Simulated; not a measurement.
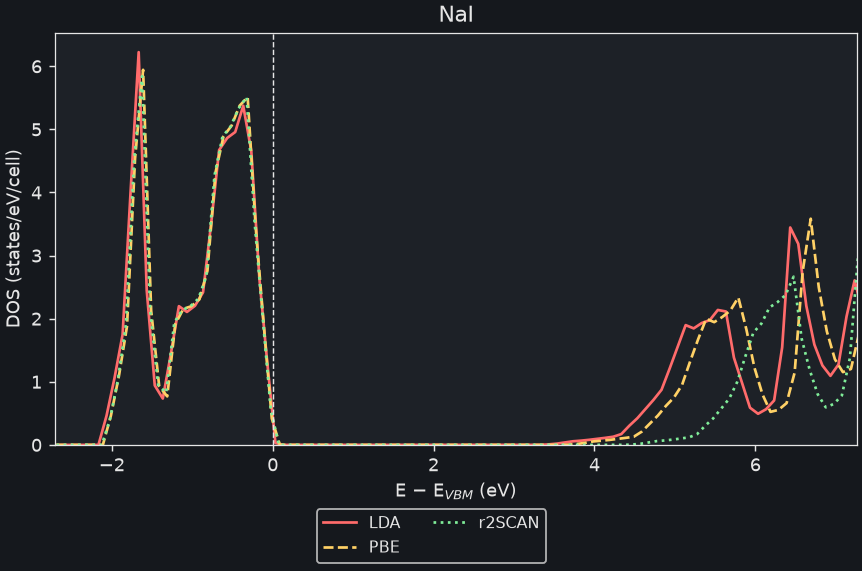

Total densities of states of NaI, space group Fm-3m, 2 atoms in the cell, by three methods on the same cell. Each is counted from its own valence-band top.

**What changes from one method to the other?**

LDA gives a gap of 3.27 eV, PBE gives a gap of 3.58 eV and r2SCAN gives a gap of 4.35 eV.

Settings. LDA: DFT LDA, scalar-relativistic, plane waves, PAW, no spin polarisation, 6×6×6 k mesh, 420 eV cutoff, Gaussian smearing of 0.02 eV. PBE: DFT PBE, scalar-relativistic, plane waves, PAW, no spin polarisation, 6×6×6 k mesh, 420 eV cutoff. r2SCAN: DFT r2SCAN, scalar-relativistic, plane waves, PAW, no spin polarisation, 6×6×6 k mesh, 500 eV cutoff, Gaussian smearing of 0.02 eV.

Spin-orbit coupling is left out, which matters for I.

Run times: 3 timed runs behind this (inputs of 2 atoms) needed 11 to 16 s of wall time each, on one thread of Arm Neoverse V1 or Arm Neoverse V2. The hosts were shared, so the times are rough. The program was a development build.
